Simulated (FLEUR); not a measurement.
# Energy mapping worked by hand: EuS

Aim: get Heisenberg couplings of EuS from the energies of collinear orders, with pencil and paper, and test them on an order left out of the fit.

Method: LDA (VWN) with U = 6.7 eV, J = 0.7 eV on Eu f; all-electron FLAPW, Dirac cores, scalar-relativistic bands, in FLEUR MaX-R8.1.

The database entry behind the starting cell differs from later determinations by our own check (0.1 to 0.3 % short, probably kX units), so it need not match the best structure at ambient conditions.

## (1) Starting point

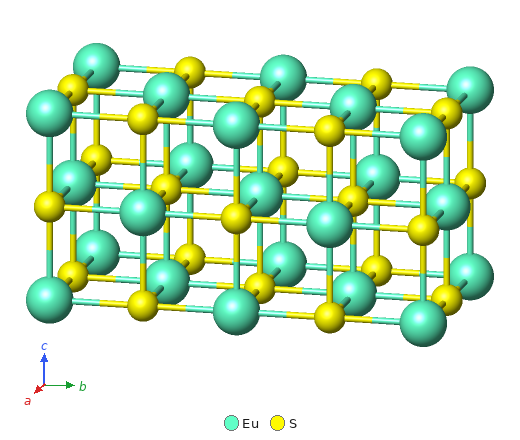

The starting structure, seen slightly off an axis (europium green, sulfur yellow). 1×2×1 cells are drawn. This picture shows the conventional cell, with its axes. Some periodic images of atoms are drawn too.

## (2) The parallel order

All energies count from this run. The U counters the self-interaction that shrinks the moments of a localised shell.

The file n_mmp_mat seeds the f occupations with whole cubic orbitals by Hund's first rule, so that the U acts from the first pass. inpgen writes inp.xml from crystal.txt; cutoffs, mixing, functional, smearing and local orbitals are then set in the file. The k list default-1 (kpts.xml, not shown) is a Γ-centred 6×6×6 mesh; where the ranks do not divide the number of points, some are split in two of half the weight.

inp.xml reads:

```
<?xml version="1.0" encoding="UTF-8" standalone="no"?>
<fleurInput fleurInputVersion="0.39">
   <comment>
      EuS
   </comment>
   <calculationSetup>
      <cutoffs Kmax="3.6" Gmax="10.8" GmaxXC="10.8" numbands="0"/>
      <scfLoop itmax="130" minDistance="0.0001" maxIterBroyd="15" imix="Anderson" alpha="0.05" precondParam="0.0" spinf="2.0" sdNocoIR="T"/>
      <coreElectrons ctail="T" frcor="F" kcrel="0" coretail_lmax="0"/>
      <xcFunctional name="vwn" relativisticCorrections="F"/>
      <magnetism jspins="2"/>
      <soc l_soc="F" theta="0.0" phi="0.0" spav="F"/>
      <expertModes spex="0" secvar="F"/>
      <geometryOptimization l_f="F" forcealpha="1.0" forcemix="BFGS" epsdisp="0.00001" epsforce="0.00001"/>
      <ldaU l_linMix="F" mixParam="0.05" spinf="1.0"/>
   </calculationSetup>
   <cell>
      <bzIntegration valenceElectrons="23.0" mode="hist" fermiSmearingEnergy="0.00110248">
         <kPointListSelection listName="default-1"/>
         <xi:include xmlns:xi="http://www.w3.org/2001/XInclude" href="kpts.xml"> </xi:include>
      </bzIntegration>
      <xi:include xmlns:xi="http://www.w3.org/2001/XInclude" href="sym.xml"> </xi:include>
      <bulkLattice scale="1.0">
         <bravaisMatrix>
            <row-1>    0.0000000000000000     5.6285492621210995     5.6285492621210995</row-1>
            <row-2>    5.6285492621210995     0.0000000000000000     5.6285492621210995</row-2>
            <row-3>    5.6285492621210995     5.6285492621210995     0.0000000000000000</row-3>
         </bravaisMatrix>
      </bulkLattice>
   </cell>
   <atomSpecies>
      <species name="Europium (7.000" element="Eu" atomicNumber="63">
         <mtSphere radius="2.8" gridPoints="925" logIncrement="0.014"/>
         <atomicCutoffs lmax="10" lnonsphr="8"/>
         <electronConfig flipSpins="F">
            <coreConfig>(1s1/2) (2s1/2) (2p1/2) (2p3/2) (3s1/2) (3p1/2) (3p3/2) (4s1/2) (3d3/2) (3d5/2) (4p1/2) (4p3/2) (4d3/2) (4d5/2)</coreConfig>
            <valenceConfig>(5s1/2) (5p1/2) (5p3/2) (6s1/2) (4f5/2) (4f7/2)</valenceConfig>
            <stateOccupation state="(4f5/2)" spinUp="3.0" spinDown="0.0"/>
            <stateOccupation state="(4f7/2)" spinUp="4.0" spinDown="0.0"/>
         </electronConfig>
         <energyParameters s="6" p="6" d="5" f="4"/>
         <ldaU l="3" U="6.7" J="0.7" l_amf="F"/>
         <lo type="SCLO" l="0" n="5" eDeriv="0"/>
         <lo type="SCLO" l="1" n="5" eDeriv="0"/>
      </species>
      <species name="Sulfur (S)" element="S" atomicNumber="16">
         <mtSphere radius="2.17" gridPoints="717" logIncrement="0.016"/>
         <atomicCutoffs lmax="8" lnonsphr="6"/>
         <electronConfig flipSpins="F">
            <coreConfig>(1s1/2) (2s1/2) (2p1/2) (2p3/2)</coreConfig>
            <valenceConfig>(3s1/2) (3p1/2) (3p3/2)</valenceConfig>
            <stateOccupation state="(3p1/2)" spinUp="0.666667" spinDown="0.666667"/>
            <stateOccupation state="(3p3/2)" spinUp="1.333333" spinDown="1.333333"/>
         </electronConfig>
         <energyParameters s="3" p="3" d="3" f="4"/>
      </species>
   </atomSpecies>
   <atomGroups>
      <atomGroup species="Europium (7.000">
         <relPos label="                   1">.0000000000 .0000000000 .0000000000</relPos>
         <force calculate="T" relaxXYZ="TTT"/>
      </atomGroup>
      <atomGroup species="Sulfur (S)">
         <relPos label="                   2">1.000/2.000 1.000/2.000 1.000/2.000</relPos>
         <force calculate="T" relaxXYZ="TTT"/>
      </atomGroup>
   </atomGroups>
   <output dos="F" band="F" slice="F">
      <bandDOS minEnergy="-.5*Htr" maxEnergy="0.5*Htr" sigma="0.015" storeEVData="T"/>
      <plotting iplot="0" polar="F">
         <plot TwoD="T" vec1="  1.0  0.0  0.0" vec2="  0.0  1.0  0.0" vec3="  0.0  0.0  1.0" zero="  0.0  0.0  0.0" file="plot"/>
      </plotting>
      <moessbauerParams electricFieldGradient="F" isomerShift="F" coreHyperfine="F" valenceHyperfine="F"/>
   </output>
</fleurInput>
```

crystal.txt reads:

```
EuS
&input film=F cartesian=F /
0.00000000000  2.97850000000  2.97850000000
2.97850000000  0.00000000000  2.97850000000
2.97850000000  2.97850000000  0.00000000000
1.8897261246
1.0 1.0 1.0

2
63 0.00000000000  0.00000000000  0.00000000000 : 7.000
16 0.50000000000  0.50000000000  0.50000000000

&kpt div1=6 div2=6 div3=6 gamma=T /
```

On the command line:

```sh
$ OMP_NUM_THREADS=1 inpgen -f crystal.txt > inpgen.log  # inp.xml is then edited as shown
$ OMP_NUM_THREADS=1 mpirun -n 4 fleur_MPI > fleur.log
```

The program printed:

```text
Welcome to FLEUR        (www.flapw.de)
      MaX-Release 8.1          (www.max-centre.eu)

 ========== k-point set info ==========
 Selected k-point list: default-1
 k-point list type: mesh
 6 x 6 x 6
 Number of k points: 16

 [... set-up left out ...]
 Iteration:     1   Distance:       6.63614356 me/bohr^3
 Iteration:     2   Distance:       5.86891627 me/bohr^3
 Iteration:     3   Distance:       2.86778127 me/bohr^3
 Iteration:     4   Distance:       2.10169589 me/bohr^3
 Iteration:     5   Distance:       1.40259553 me/bohr^3
[...]
[... left out ...]
            <freeEnergy value="-11243.2782225964"/>
            <extrapolationTo0K value="-11243.2782225964"/>
         </totalEnergy>
         [... left out ...]
         <ldaUDensityMatrixConvergence>
            <distance spin="1" distance="0.000000"/>
            <distance spin="2" distance="0.000000"/>
         </ldaUDensityMatrixConvergence>
         <densityConvergence units="me/bohr^3">
            <chargeDensity spin="1" distance="0.0000107928"/>
            <chargeDensity spin="2" distance="0.0000076465"/>
            <overallChargeDensity distance="0.0000164039"/>
            <spinDensity distance="0.0000089898"/>
         </densityConvergence>
      </iteration>
```

Wall time 6.6 s (4 MPI ranks of Intel Xeon 6975P-C (Granite Rapids), shared host); peak memory 0.22 GiB.

Spin moment in the muffin-tin sphere by atom:

```csv
atom,spin moment in the muffin-tin sphere (μB)
Eu1,6.94
S2,-0.06
```

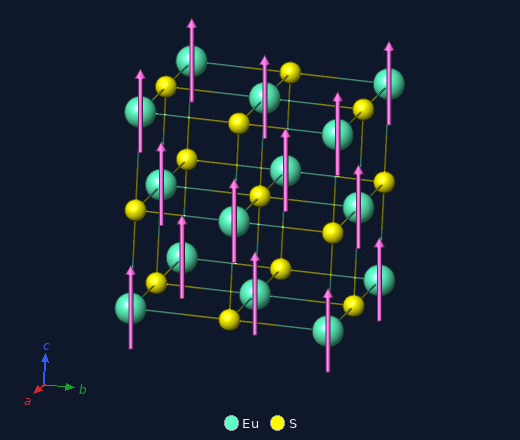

Spin moment in the muffin-tin sphere as arrows, the longest 6.94 μB. Up and down stand for the sign. Arrows give size and sign along the axis of quantisation, drawn up and down the page. Some periodic images of atoms are drawn too.

Read from the output:

| Quantity | Value |
| --- | --- |
| free energy | -305945.1864 eV |
| program's band gap on this mesh (in a metal only a level spacing) | 0.5627 eV |
| magnetization | 7 μB |
| final state | ferromagnetic, with opposed induced moments |

After 15 cycles the largest moment stands at 6.94 μB.

## (3) The orders used for the fit

The other orders were run with the same settings, on meshes that hold the same points. Free energies are divided by the number of Eu atoms; q is in fractions of the reciprocal vectors of the first run's cell.

```csv
order,atoms,mesh,free energy (eV),eV per Eu,largest moment (μB)
F +,2,6×6×6,-305945.1864,-305945.1864,6.94
"AF q=(0,1/2,1/2) +-",4,6×3×6,-611890.3611,-305945.1806,6.93
```

## (4) Counting neighbours

With E = −Σ J e_i·e_j over ordered pairs of unit vectors, turning a neighbour from parallel to opposed costs 2J a Eu atom. So an order lies 2 Σ n J over the parallel one, n being the opposed neighbours in each shell.

```csv
shell,distance (Å),neighbours,"opposed in AF q=(0,1/2,1/2) +-","opposed in AF q=(0,0,1/2) +-"
J1,4.21,12,8,6
J2,5.96,6,0,6
```

Only J1 is kept.

## (5) Solving

```
2 × 8 × J1 = +5.8 meV    (AF q=(0,1/2,1/2) +-)
J1 = +0.36 meV
```

## (6) The test

The couplings now give the orders that were left out:

```
2 × 6 × (+0.36) = +4.3 meV    (AF q=(0,0,1/2) +-)
```

The runs themselves:

```csv
order,atoms,mesh,free energy (eV),eV per Eu,largest moment (μB),over the parallel order (meV),foretold (meV)
"AF q=(0,0,1/2) +-",4,6×6×3,-611890.3684,-305945.1842,6.94,+2.2,+4.3
```

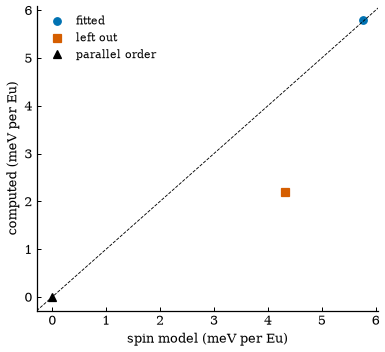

Computed energies of the orders against the model; the dashed line marks agreement.

## (7) One more shell

One try is to add the next shell, though changing moments can also cause the miss. Both differences then fix both couplings, and no order is left for a test.

```
2 × 8 × J1 = +5.8 meV    (AF q=(0,1/2,1/2) +-)
2 × 6 × J1 + 2 × 6 × J2 = +2.2 meV    (AF q=(0,0,1/2) +-)
J1 = +0.36 meV
J2 = -0.18 meV
```

## (8) Outcome

| Property | Result |
| --- | --- |
| effective coupling of the reversed pairs, counted on J1 (Eu–Eu at 4.21 Å) | 0.36 meV |
| largest miss on the orders left out | 2.1 meV |
| J1 with two shells | 0.36 meV |
| J2 with two shells | -0.18 meV |

The model misses the order left out by 2.1 meV, 37 % of the largest distance from the parallel order, so it fails: these couplings alone don't describe the crystal. With the next shell added the couplings are J1 = +0.36 and J2 = -0.18 meV, untested. The largest moments of the orders differ by 0.14 % of the greatest. One difference fixes one number: it sums all reversed shells and need not be the coupling of the nearest one, even in sign. The f shell is half filled, so the spin-only picture is fair.

[Logs and program files are shortened in this print: banners, set-up blocks, solver, clock and traceback lines can be left out without a mark of their own.]

[Logs are printed without paths, hosts, clocks, repeated set-up lines and the standing remarks that a program may print on its own settings, such as how far it seeks lower states.]

[Hosts, paths, dates, database ids (printed as entryN), source tags and the programs' standing remarks are cut or masked in the printed files.]

[Where a cell is said to come from a database of computed structures, the database is the Materials Project.]
